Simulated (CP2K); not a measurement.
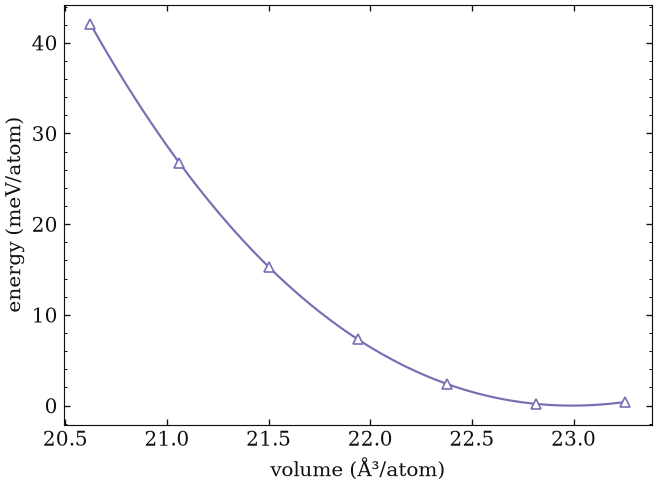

**Figure.** Energy against volume for Cd, space group R-3m (No. 166).

A third-order Birch–Murnaghan fit gives V0 = 22.99 Å³/atom, B0 = 44 GPa and B′ = 5.3. The energy is 42.11 meV/atom at volume 20.62 Å³/atom and 0.40 meV/atom at 23.26 Å³/atom; the lowest computed point is at volume 22.82 Å³/atom (0.19 meV/atom), and no other minimum shows.

Computed with CP2K 2026.2: DFT in Gaussian orbitals with a plane-wave density, no spin polarisation; energies at scaled volumes of the given cell, shape and fractions fixed, counted from the fit's minimum, third-order Birch-Murnaghan fit. Level: PBE.

k mesh 10×10×10; occupations Fermi–Dirac; smearing width 0.05 eV; potentials GTH PBE with UZH TZVP basis; density cutoff 6123 eV; program settings ngrids 5, basis sets Cd TZVP-MOLOPT-PBE-GTH-q12, cutoff ry 450 Ry, rel cutoff ry 60 Ry.

Cell as given: a = 3.074 Å, b = 3.074 Å, c = 3.074 Å, α = 63.09°, β = 63.09°, γ = 63.09°; 1 atom.

Caveats: shape and atomic fractions are frozen while scaling, which makes layered, chain and framework solids too stiff.

Timing: the PBE equation of state behind this took 5.7 min (wall time) on one thread of Arm Neoverse V1. The host was shared, so the time is rough.
